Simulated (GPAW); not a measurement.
# The Ru L₃ absorption edge of BaRu₂P₂ beside the emission into the same level

BaRu₂P₂ in the tetragonal space group I4/mmm; a = 4.037 Å and c = 12.309 Å. Nearest to the absorbing atom are four P at 2.31 Å and four Ru at 2.85 Å. GPAW gave the spectrum, with LDA and dipole transitions into the empty bands. The core level stays filled, so the final states are those of the ground state. Each line is drawn as a Gaussian of 2 eV full width that widens to 3.5 eV at 25 eV.

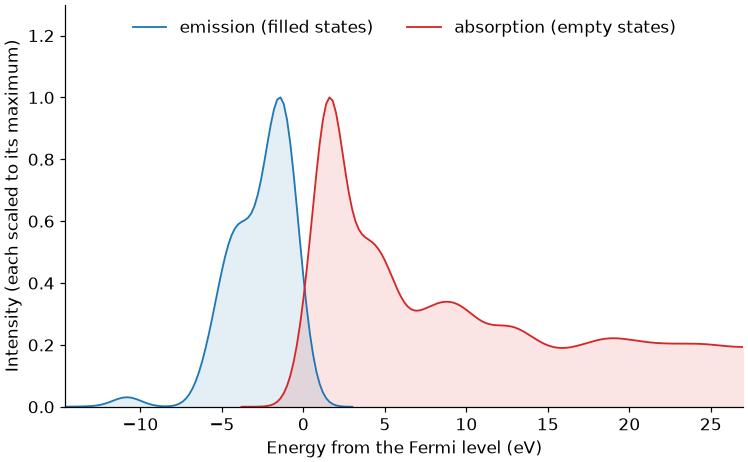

The emission is strongest 1.5 eV below the Fermi level, the absorption 1.6 eV above it. There is no gap on the mesh used, so the filled and empty parts meet. Both parts show the d and s character at the Ru atom: emission that of the filled bands, absorption that of the empty ones. Such bands belong to the neighbours as well. Only the L₃ part is shown: the L₂ edge isn't added. The missing core hole would change the absorption, in the first few eV most of all. Whether BaRu₂P₂ takes this structure at room conditions isn't tested here.

Values given without a source come from calculations.

Measured cost of the runs behind these results (GPAW, LDA, BaP2Ru2, 5 atoms, cutoff 430 eV), all on 4 MPI ranks of Arm Neoverse V2, shared host:

| run | k-mesh | spectrum's k-mesh | empty bands | wall time |
| --- | --- | --- | --- | --- |
| SCF | 9×9×9 | – | – | 71 s |
| core-level spectrum | 12×12×12 | 9×9×9 | 73 | 4.5 min |
